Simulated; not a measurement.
# Neighbours in AgI, shell by shell

AgI, cubic, space group F4̄3m (No. 216); a = 6.348 Å. This is the relaxed structure, by LDA.

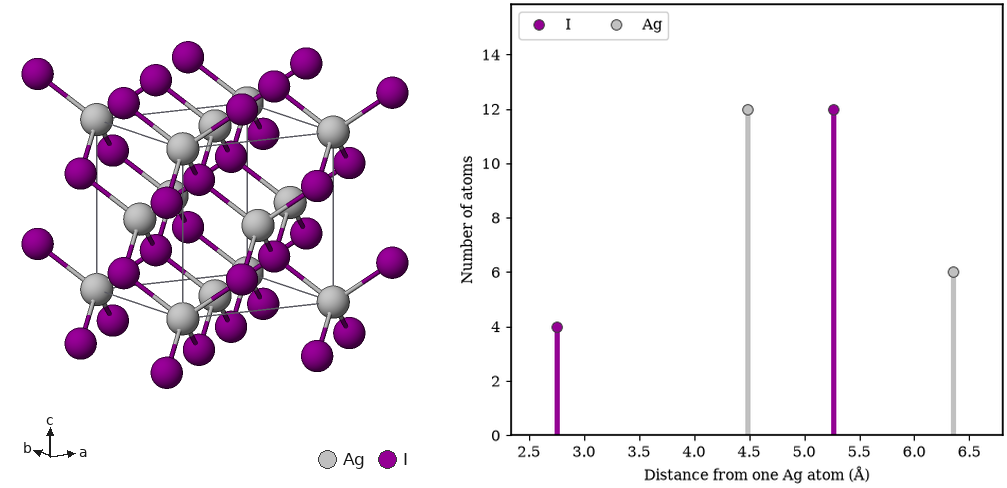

Counting outward from one Ag, the atoms come in shells: 4 I at 2.75 Å, 12 Ag at 4.49 Å, 12 I at 5.26 Å and 6 Ag at 6.35 Å. A pair distribution function has its peaks at these distances, each broadened by the atoms' motion. The nearest other Ag atoms lie 4.49 Å away, 1.63 times as far as the first shell.

| distance (Å) | element | atoms |
| --- | --- | --- |
| 2.749 | I | 4 |
| 4.489 | Ag | 12 |
| 5.264 | I | 12 |
| 6.348 | Ag | 6 |

The run (cell relaxation, LDA, AgI, 2 atoms, k-mesh 8×8×8, cutoff 420 eV) took 4.3 s on 4 threads of AMD EPYC 7R13 (Zen 3), shared host.
